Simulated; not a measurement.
## Molecular dynamics of CH₂AlClS

The run: molecular dynamics of CH₂AlClS. Method and program: RKS revPBE/6-31G*.

The geometry comes from this level: PBE0-D4/def2-TZVP. Figures and captions count atoms from 1; the log counts them from 0 in places.

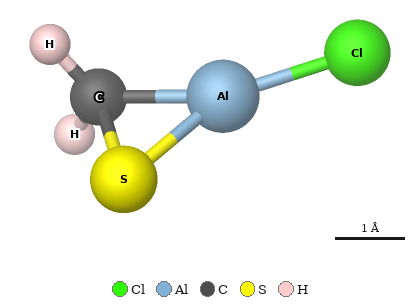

*The starting structure (ball-and-stick view, seen at a tilt). Sticks mark near contacts.*

Summary:

| quantity | value |
| --- | --- |
| outcome | finished |
| mean temperature over the second half | 288 K |
| trajectory | 20 steps, 20 fs |
| ensemble | nvt_nose_hoover |
| temperature in the input | 300 K |
| time step | 1 fs |
| potential energy (last step) | −31018.8243 eV |
| SCF solution under orbital rotations (last step) | stable |
| largest force (length of the vector) (last step) | 1.202 eV/Å |
| dipole moment (last step) | 1.34 D |
| hardware | 2 threads of Arm Neoverse V2, 23 GiB of memory available, shared host |
| wall time | 22 s (CPU time 42 s) |
| peak memory | 0.36 GiB |

Notes:

So short a trajectory is not equilibrated.

The input:
```yaml
crystal:
  periodic: [false, false, false]
  atoms:
    - {symbol: Cl, position_ang: [-1.244978, -2.696171, 0.707940]}
    - {symbol: Al, position_ang: [-0.539067, -0.882036, 0.011069]}
    - {symbol: C, position_ang: [0.532687, 0.680386, 0.118356]}
    - {symbol: S, position_ang: [-0.559928, 0.605695, -1.474398]}
    - {symbol: H, position_ang: [1.588832, 0.689716, -0.138817]}
    - {symbol: H, position_ang: [0.264653, 1.538308, 0.729750]}
basis:
  gaussian: {orbitals: "6-31G*"}
hamiltonian: {xc: {name: revPBE}}
md: {timestep: 1 fs, n_steps: 20, ensemble: nvt_nose_hoover, temperature: 300, initial_velocities: maxwell_boltzmann, seed: 497}
```

Run as:
```bash
dft run in.yaml --threads 2 --pin off --events-out ev --progress --plain --max-ram 4352MiB
```

What the program printed:
```
Functional definition: revPBE
  name "revPBE"
  cite "Zhang & Yang, Phys. Rev. Lett. 80, 890 (1998) doi:10.1103/PhysRevLett.80.890"
  cite "Perdew, Burke & Ernzerhof, Phys. Rev. Lett. 77, 3865 (1996) doi:10.1103/PhysRevLett.77.3865"
  parameter kappa = 1.245
  parameter beta = 0.06672455060314922
  exchange = pbe_x(kappa = kappa, mu = beta*pi^2/3)
  correlation = pbe_c(beta = beta)
892 factors; their error is unknown
mean field evaluation 1: about -31012.1556 eV, gradient 5.0e1 eV
mean field evaluation 2: about -30993.1871 eV, gradient 8.4e1 eV
mean field evaluation 4: about -31018.7479 eV, gradient 6.6e0 eV
mean field evaluation 8: about -31018.8759 eV, gradient 4.6e-2 eV
mean field evaluation 16: about -31018.8347 eV, gradient 1.4e-5 eV
mean field -31018.83472523 eV, -1139.9211508310 hartree, gradient 1.4e-5 eV, S^2 0.000000; 0 other end points of the search recorded, 0 dependent functions left out
the calculation of the forces begins
reference -31018.83476996 eV, -1139.9211524748 hartree; 27, 27 occupied and 49, 49 virtual orbitals, 892 factors
md step     0: t =     0.00 fs  T =   300.0 K  F+E_penalty+E_count = -31018.83472523 eV  E_kin = 0.155112 eV  conserved = -31018.67961323 eV  (27 SCF iters)
these checks for a lower state are left out or cut short: starts, cluster_reference, orbital_swaps, neighbouring_geometries, increment
892 factors; their error is unknown
mean field -31018.83336802 eV, -1139.9211009544 hartree, gradient 2.2e-5 eV, S^2 0.000000; 0 other end points of the search recorded, 0 dependent functions left out
[... from here on the field's lines of each further geometry are left out, up to the last ...]
md step     1: t =     1.00 fs  T =   297.1 K  F+E_penalty+E_count = -31018.83336802 eV  E_kin = 0.153591 eV  conserved = -31018.67977671 eV  (30 SCF iters)
md step     2: t =     2.00 fs  T =   281.5 K  F+E_penalty+E_count = -31018.82516275 eV  E_kin = 0.145549 eV  conserved = -31018.67961447 eV  (30 SCF iters)
md step     3: t =     3.00 fs  T =   257.9 K  F+E_penalty+E_count = -31018.81261474 eV  E_kin = 0.133370 eV  conserved = -31018.67924770 eV  (30 SCF iters)
md step     4: t =     4.00 fs  T =   236.8 K  F+E_penalty+E_count = -31018.80138740 eV  E_kin = 0.122434 eV  conserved = -31018.67896167 eV  (30 SCF iters)
md step     5: t =     5.00 fs  T =   226.1 K  F+E_penalty+E_count = -31018.79587995 eV  E_kin = 0.116920 eV  conserved = -31018.67897803 eV  (31 SCF iters)
md step     6: t =     6.00 fs  T =   225.8 K  F+E_penalty+E_count = -31018.79592047 eV  E_kin = 0.116724 eV  conserved = -31018.67923114 eV  (30 SCF iters)
md step     7: t =     7.00 fs  T =   229.3 K  F+E_penalty+E_count = -31018.79788757 eV  E_kin = 0.118557 eV  conserved = -31018.67938602 eV  (30 SCF iters)
md step     8: t =     8.00 fs  T =   233.1 K  F+E_penalty+E_count = -31018.79965431 eV  E_kin = 0.120502 eV  conserved = -31018.67923539 eV  (30 SCF iters)
md step     9: t =     9.00 fs  T =   240.7 K  F+E_penalty+E_count = -31018.80340612 eV  E_kin = 0.124476 eV  conserved = -31018.67904664 eV  (30 SCF iters)
md step    10: t =    10.00 fs  T =   256.8 K  F+E_penalty+E_count = -31018.81177224 eV  E_kin = 0.132751 eV  conserved = -31018.67917875 eV  (30 SCF iters)
md step    11: t =    11.00 fs  T =   277.5 K  F+E_penalty+E_count = -31018.82277745 eV  E_kin = 0.143460 eV  conserved = -31018.67952182 eV  (30 SCF iters)
md step    12: t =    12.00 fs  T =   293.6 K  F+E_penalty+E_count = -31018.83126060 eV  E_kin = 0.151791 eV  conserved = -31018.67972736 eV  (31 SCF iters)
md step    13: t =    13.00 fs  T =   299.2 K  F+E_penalty+E_count = -31018.83400038 eV  E_kin = 0.154674 eV  conserved = -31018.67963969 eV  (30 SCF iters)
md step    14: t =    14.00 fs  T =   296.4 K  F+E_penalty+E_count = -31018.83224641 eV  E_kin = 0.153245 eV  conserved = -31018.67937134 eV  (31 SCF iters)
md step    15: t =    15.00 fs  T =   292.6 K  F+E_penalty+E_count = -31018.83003483 eV  E_kin = 0.151272 eV  conserved = -31018.67918900 eV  (30 SCF iters)
md step    16: t =    16.00 fs  T =   292.7 K  F+E_penalty+E_count = -31018.83013582 eV  E_kin = 0.151352 eV  conserved = -31018.67926679 eV  (30 SCF iters)
md step    17: t =    17.00 fs  T =   295.0 K  F+E_penalty+E_count = -31018.83149038 eV  E_kin = 0.152549 eV  conserved = -31018.67948204 eV  (28 SCF iters)
md step    18: t =    18.00 fs  T =   294.2 K  F+E_penalty+E_count = -31018.83105015 eV  E_kin = 0.152107 eV  conserved = -31018.67954156 eV  (30 SCF iters)
md step    19: t =    19.00 fs  T =   288.6 K  F+E_penalty+E_count = -31018.82795312 eV  E_kin = 0.149223 eV  conserved = -31018.67938739 eV  (30 SCF iters)
the calculation of the forces begins
reference -31018.82434955 eV, -1139.9207695317 hartree; 27, 27 occupied and 49, 49 virtual orbitals, 892 factors
892 factors; their error is unknown
mean field evaluation 192: about -31018.8243 eV, gradient 5.5e-4 eV
mean field -31018.82430498 eV, -1139.9207678937 hartree, gradient 1.7e-5 eV, S^2 0.000000; 1 other end points of the search recorded, 0 dependent functions left out
the calculation of the forces begins
reference -31018.82434955 eV, -1139.9207695317 hartree; 27, 27 occupied and 49, 49 virtual orbitals, 892 factors
md step    20: t =    20.00 fs  T =   281.9 K  F+E_penalty+E_count = -31018.82430498 eV  E_kin = 0.145741 eV  conserved = -31018.67927974 eV  (28 SCF iters)
```

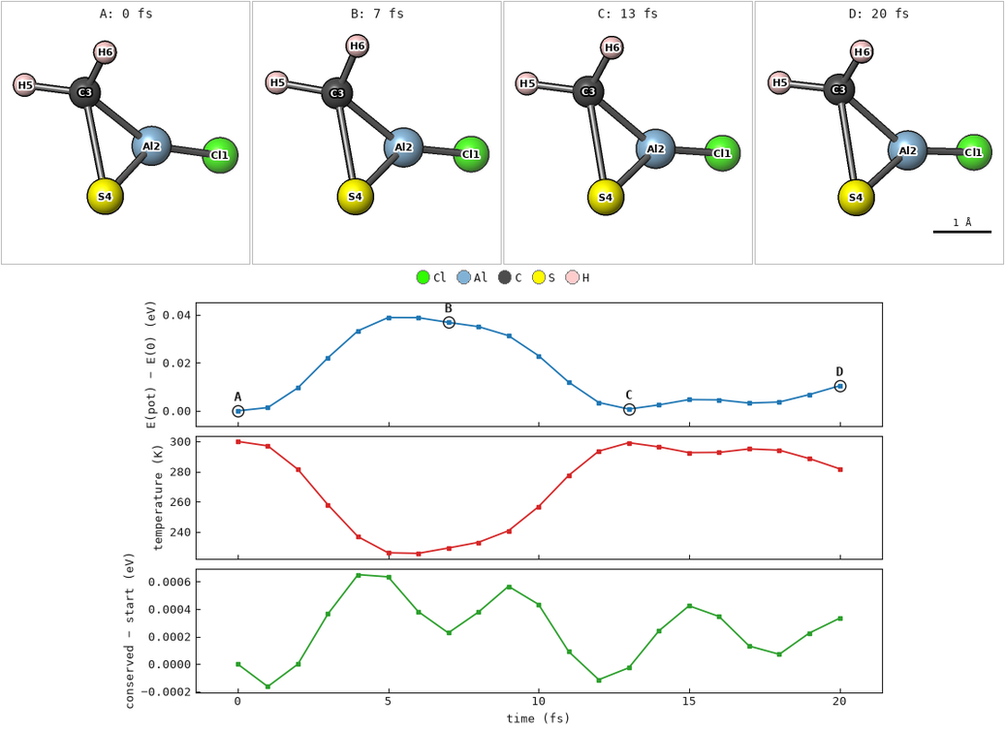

*Frames of the molecular dynamics (ball-and-stick, seen at a tilt) above the curves, on which the letters mark them.*

The trajectory kept here has 21 frames over 20 fs. The temperature starts at 300 K, ranges from 226 to 300 K and averages 288 K over the second half. The potential energy ends 0.010 eV above its first value. The conserved quantity stays within 0.00081 eV. After an unweighted best fit of the last frame on the first, the root-mean-square displacement is 0.08 Å.

```
Total energy: -31018.82434955 eV, -1139.9207695317 hartree
Atom 0 at    -1.219621    -2.728258     0.765491 Å, force    -0.172718    -0.204184    -0.031677 eV/Å
Atom 1 at    -0.608306    -0.896973    -0.043852 Å, force     0.318949     0.495960    -0.145985 eV/Å
Atom 2 at     0.564775     0.622650     0.194539 Å, force    -1.099580    -0.261235    -0.409929 eV/Å
Atom 3 at    -0.541520     0.679540    -1.524138 Å, force     0.065664    -0.397950     0.396538 eV/Å
Atom 4 at     1.609368     0.615898    -0.071952 Å, force     0.668313     0.130247    -0.046008 eV/Å
Atom 5 at     0.237862     1.479704     0.783189 Å, force     0.219372     0.237161     0.237060 eV/Å
Dipole moment:     0.091571    -0.076080     0.251594 e Å
```

Trajectory as extended XYZ (Å, eV, eV/Å), 21 frames, from step=0 to step=20:
```
6
Properties=species:S:1:pos:R:3:forces:R:3 step=0 time_fs=0.0 energy=-31018.83473 temperature=300.0
Cl   -1.2450   -2.6962    0.7079   -0.2420  -0.5850   0.2027
Al   -0.5391   -0.8820    0.0111   -0.0304  -0.2595   0.2072
C     0.5327    0.6804    0.1184    0.2560   0.1161   0.2771
S    -0.5599    0.6057   -1.4744   -0.3367   0.3782  -0.8829
H     1.5888    0.6897   -0.1388    0.4142   0.0228  -0.0579
H     0.2647    1.5383    0.7298   -0.0611   0.3274   0.2538
6
Properties=species:S:1:pos:R:3:forces:R:3 step=1 time_fs=1.0 energy=-31018.83337 temperature=297.1
Cl   -1.2431   -2.6964    0.7105   -0.2449  -0.5789   0.1942
Al   -0.5425   -0.8818    0.0080   -0.0531  -0.3365   0.2048
C     0.5285    0.6749    0.1183    0.7696   0.2020   0.2945
S    -0.5583    0.6083   -1.4756   -0.3387   0.4258  -0.8511
H     1.5992    0.6908   -0.1309    0.0132  -0.0336  -0.0134
H     0.2782    1.5228    0.7535   -0.1463   0.3211   0.1710
6
Properties=species:S:1:pos:R:3:forces:R:3 step=2 time_fs=2.0 energy=-31018.82516 temperature=281.5
Cl   -1.2412   -2.6969    0.7130   -0.2474  -0.5716   0.1855
Al   -0.5460   -0.8817    0.0051   -0.0720  -0.4018   0.1986
C     0.5248    0.6696    0.1184    1.1995   0.3867   0.4044
S    -0.5568    0.6111   -1.4770   -0.3365   0.4662  -0.8104
H     1.6097    0.6915   -0.1231   -0.3522  -0.0846   0.0192
H     0.2904    1.5104    0.7789   -0.1914   0.2050   0.0027
6
Properties=species:S:1:pos:R:3:forces:R:3 step=3 time_fs=3.0 energy=-31018.81261 temperature=257.9
Cl   -1.2394   -2.6974    0.7156   -0.2497  -0.5634   0.1767
Al   -0.5495   -0.8818    0.0022   -0.0850  -0.4495   0.1884
C     0.5222    0.6647    0.1188    1.4596   0.6025   0.5828
S    -0.5554    0.6139   -1.4787   -0.3299   0.4963  -0.7611
H     1.6168    0.6915   -0.1151   -0.5806  -0.1256   0.0216
H     0.3008    1.4999    0.8043   -0.2143   0.0396  -0.2084
6
Properties=species:S:1:pos:R:3:forces:R:3 step=4 time_fs=4.0 energy=-31018.80139 temperature=236.8
Cl   -1.2377   -2.6982    0.7183   -0.2520  -0.5550   0.1681
Al   -0.5530   -0.8820   -0.0006   -0.0898  -0.4747   0.1738
C     0.5207    0.6602    0.1198    1.5179   0.7731   0.7759
S    -0.5541    0.6170   -1.4806   -0.3188   0.5142  -0.7033
H     1.6184    0.6902   -0.1069   -0.6248  -0.1530  -0.0108
H     0.3091    1.4899    0.8278   -0.2324  -0.1047  -0.4036
6
Properties=species:S:1:pos:R:3:forces:R:3 step=5 time_fs=5.0 energy=-31018.79588 temperature=226.1
Cl   -1.2361   -2.6991    0.7210   -0.2543  -0.5465   0.1598
Al   -0.5566   -0.8824   -0.0034   -0.0850  -0.4749   0.1545
C     0.5205    0.6563    0.1213    1.3750   0.8447   0.9307
S    -0.5528    0.6202   -1.4828   -0.3033   0.5186  -0.6369
H     1.6140    0.6875   -0.0988   -0.4773  -0.1653  -0.0745
H     0.3152    1.4788    0.8474   -0.2550  -0.1765  -0.5337
6
Properties=species:S:1:pos:R:3:forces:R:3 step=6 time_fs=6.0 energy=-31018.79592 temperature=225.8
Cl   -1.2345   -2.7001    0.7237   -0.2564  -0.5382   0.1518
Al   -0.5602   -0.8829   -0.0060   -0.0701  -0.4509   0.1305
C     0.5213    0.6531    0.1236    1.0610   0.7948   1.0094
S    -0.5517    0.6235   -1.4851   -0.2840   0.5095  -0.5620
H     1.6050    0.6832   -0.0915   -0.1669  -0.1628  -0.1590
H     0.3188    1.4660    0.8618   -0.2836  -0.1524  -0.5708
6
Properties=species:S:1:pos:R:3:forces:R:3 step=7 time_fs=7.0 energy=-31018.79789 temperature=229.3
Cl   -1.2330   -2.7013    0.7265   -0.2582  -0.5298   0.1439
Al   -0.5638   -0.8837   -0.0087   -0.0464  -0.4063   0.1021
C     0.5230    0.6505    0.1267    0.6522   0.6291   0.9883
S    -0.5507    0.6270   -1.4876   -0.2617   0.4872  -0.4798
H     1.5944    0.6774   -0.0856    0.2281  -0.1477  -0.2457
H     0.3197    1.4518    0.8708   -0.3141  -0.0326  -0.5089
6
Properties=species:S:1:pos:R:3:forces:R:3 step=8 time_fs=8.0 energy=-31018.79965 temperature=233.1
Cl   -1.2316   -2.7026    0.7294   -0.2593  -0.5208   0.1360
Al   -0.5674   -0.8845   -0.0113   -0.0166  -0.3467   0.0700
C     0.5252    0.6485    0.1306    0.2776   0.3776   0.8574
S    -0.5497    0.6306   -1.4902   -0.2377   0.4526  -0.3924
H     1.5860    0.6701   -0.0821    0.5749  -0.1230  -0.3058
H     0.3176    1.4373    0.8750   -0.3389   0.1603  -0.3652
6
Properties=species:S:1:pos:R:3:forces:R:3 step=9 time_fs=9.0 energy=-31018.80341 temperature=240.7
Cl   -1.2302   -2.7040    0.7322   -0.2594  -0.5107   0.1278
Al   -0.5710   -0.8855   -0.0139    0.0160  -0.2782   0.0355
C     0.5277    0.6467    0.1352    0.0766   0.0922   0.6300
S    -0.5488    0.6344   -1.4930   -0.2133   0.4067  -0.3029
H     1.5831    0.6616   -0.0815    0.7262  -0.0898  -0.3082
H     0.3123    1.4243    0.8756   -0.3461   0.3797  -0.1822
6
Properties=species:S:1:pos:R:3:forces:R:3 step=10 time_fs=10.0 energy=-31018.81177 temperature=256.8
Cl   -1.2289   -2.7057    0.7351   -0.2584  -0.4989   0.1191
Al   -0.5747   -0.8866   -0.0165    0.0487  -0.2052   0.0001
C     0.5302    0.6450    0.1403    0.1095  -0.1588   0.3564
S    -0.5480    0.6383   -1.4958   -0.1892   0.3509  -0.2143
H     1.5872    0.6523   -0.0839    0.6090  -0.0463  -0.2366
H     0.3037    1.4149    0.8745   -0.3197   0.5583  -0.0246
6
Properties=species:S:1:pos:R:3:forces:R:3 step=11 time_fs=11.0 energy=-31018.82278 temperature=277.5
Cl   -1.2277   -2.7074    0.7381   -0.2560  -0.4848   0.1098
Al   -0.5783   -0.8878   -0.0191    0.0801  -0.1302  -0.0346
C     0.5328    0.6432    0.1457    0.3046  -0.3090   0.1150
S    -0.5472    0.6423   -1.4987   -0.1652   0.2864  -0.1291
H     1.5971    0.6426   -0.0885    0.2808   0.0093  -0.1042
H     0.2920    1.4109    0.8731   -0.2443   0.6283   0.0431
6
Properties=species:S:1:pos:R:3:forces:R:3 step=12 time_fs=12.0 energy=-31018.83126 temperature=293.6
Cl   -1.2265   -2.7093    0.7410   -0.2523  -0.4679   0.0998
Al   -0.5819   -0.8890   -0.0216    0.1101  -0.0538  -0.0667
C     0.5356    0.6412    0.1512    0.5126  -0.3234  -0.0292
S    -0.5465    0.6464   -1.5017   -0.1408   0.2147  -0.0490
H     1.6096    0.6329   -0.0942   -0.1146   0.0739   0.0524
H     0.2779    1.4128    0.8722   -0.1151   0.5564  -0.0073
6
Properties=species:S:1:pos:R:3:forces:R:3 step=13 time_fs=13.0 energy=-31018.83400 temperature=299.2
Cl   -1.2255   -2.7113    0.7440   -0.2473  -0.4478   0.0888
Al   -0.5854   -0.8902   -0.0243    0.1391   0.0242  -0.0951
C     0.5389    0.6388    0.1566    0.6065  -0.2201  -0.0649
S    -0.5458    0.6506   -1.5046   -0.1154   0.1376   0.0254
H     1.6211    0.6239   -0.0993   -0.4371   0.1393   0.1927
H     0.2628    1.4201    0.8712    0.0541   0.3668  -0.1469
6
Properties=species:S:1:pos:R:3:forces:R:3 step=14 time_fs=14.0 energy=-31018.83225 temperature=296.4
Cl   -1.2244   -2.7134    0.7471   -0.2409  -0.4243   0.0767
Al   -0.5889   -0.8914   -0.0269    0.1677   0.1037  -0.1187
C     0.5426    0.6364    0.1620    0.5299  -0.0584  -0.0298
S    -0.5451    0.6548   -1.5076   -0.0889   0.0568   0.0938
H     1.6284    0.6163   -0.1026   -0.6006   0.1959   0.2870
H     0.2481    1.4310    0.8688    0.2328   0.1263  -0.3090
6
Properties=species:S:1:pos:R:3:forces:R:3 step=15 time_fs=15.0 energy=-31018.83003 temperature=292.6
Cl   -1.2235   -2.7156    0.7501   -0.2333  -0.3973   0.0632
Al   -0.5924   -0.8926   -0.0296    0.1963   0.1836  -0.1369
C     0.5468    0.6338    0.1674    0.2849   0.0945   0.0244
S    -0.5445    0.6590   -1.5105   -0.0618  -0.0257   0.1564
H     1.6300    0.6105   -0.1031   -0.5719   0.2357   0.3196
H     0.2357    1.4430    0.8634    0.3858  -0.0908  -0.4267
6
Properties=species:S:1:pos:R:3:forces:R:3 step=16 time_fs=16.0 energy=-31018.83014 temperature=292.7
Cl   -1.2226   -2.7180    0.7532   -0.2243  -0.3666   0.0481
Al   -0.5957   -0.8937   -0.0323    0.2248   0.2618  -0.1497
C     0.5512    0.6313    0.1728   -0.0922   0.1876   0.0578
S    -0.5439    0.6632   -1.5134   -0.0345  -0.1079   0.2138
H     1.6260    0.6070   -0.1006   -0.3588   0.2538   0.2880
H     0.2270    1.4542    0.8540    0.4850  -0.2286  -0.4579
6
Properties=species:S:1:pos:R:3:forces:R:3 step=17 time_fs=17.0 energy=-31018.83149 temperature=295.0
Cl   -1.2218   -2.7204    0.7562   -0.2138  -0.3321   0.0311
Al   -0.5990   -0.8947   -0.0351    0.2527   0.3353  -0.1569
C     0.5555    0.6290    0.1783   -0.5335   0.1920   0.0443
S    -0.5433    0.6674   -1.5162   -0.0075  -0.1878   0.2661
H     1.6187    0.6059   -0.0954   -0.0114   0.2490   0.2030
H     0.2229    1.4631    0.8401    0.5135  -0.2564  -0.3877
6
Properties=species:S:1:pos:R:3:forces:R:3 step=18 time_fs=18.0 energy=-31018.83105 temperature=294.2
Cl   -1.2210   -2.7230    0.7593   -0.2018  -0.2936   0.0122
Al   -0.6022   -0.8956   -0.0380    0.2789   0.4007  -0.1585
C     0.5594    0.6269    0.1838   -0.9305   0.0998  -0.0358
S    -0.5427    0.6715   -1.5190    0.0185  -0.2636   0.3138
H     1.6112    0.6072   -0.0881    0.3672   0.2238   0.0928
H     0.2238    1.4697    0.8226    0.4677  -0.1671  -0.2245
6
Properties=species:S:1:pos:R:3:forces:R:3 step=19 time_fs=19.0 energy=-31018.82795 temperature=288.6
Cl   -1.2203   -2.7256    0.7624   -0.1881  -0.2509  -0.0088
Al   -0.6053   -0.8964   -0.0409    0.3016   0.4551  -0.1547
C     0.5625    0.6248    0.1892   -1.1498  -0.0705  -0.1933
S    -0.5421    0.6756   -1.5216    0.0430  -0.3340   0.3572
H     1.6073    0.6107   -0.0800    0.6338   0.1829  -0.0020
H     0.2291    1.4746    0.8029    0.3594   0.0174   0.0015
6
Properties=species:S:1:pos:R:3:forces:R:3 step=20 time_fs=20.0 energy=-31018.82430 temperature=281.9
Cl   -1.2196   -2.7283    0.7655   -0.1727  -0.2042  -0.0317
Al   -0.6083   -0.8970   -0.0439    0.3189   0.4960  -0.1460
C     0.5648    0.6227    0.1945   -1.0996  -0.2612  -0.4099
S    -0.5415    0.6795   -1.5241    0.0657  -0.3980   0.3965
H     1.6094    0.6159   -0.0720    0.6683   0.1302  -0.0460
H     0.2379    1.4797    0.7832    0.2194   0.2372   0.2371
```

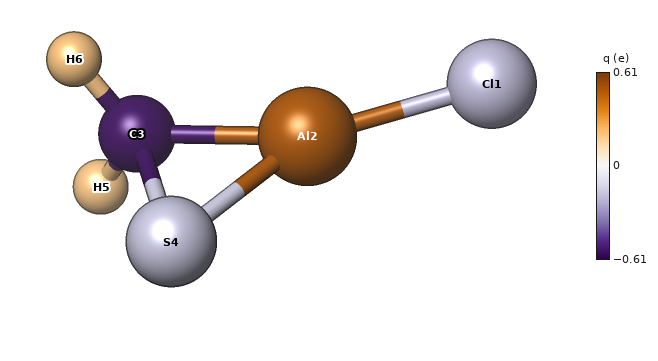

*Mulliken charges, as the colour of each atom (ball-and-stick view, seen at a tilt; atoms are numbered from 1 in the order of the input).*

By element: Cl −0.20, Al +0.51, C −0.58, S −0.16 and H +0.21 e.
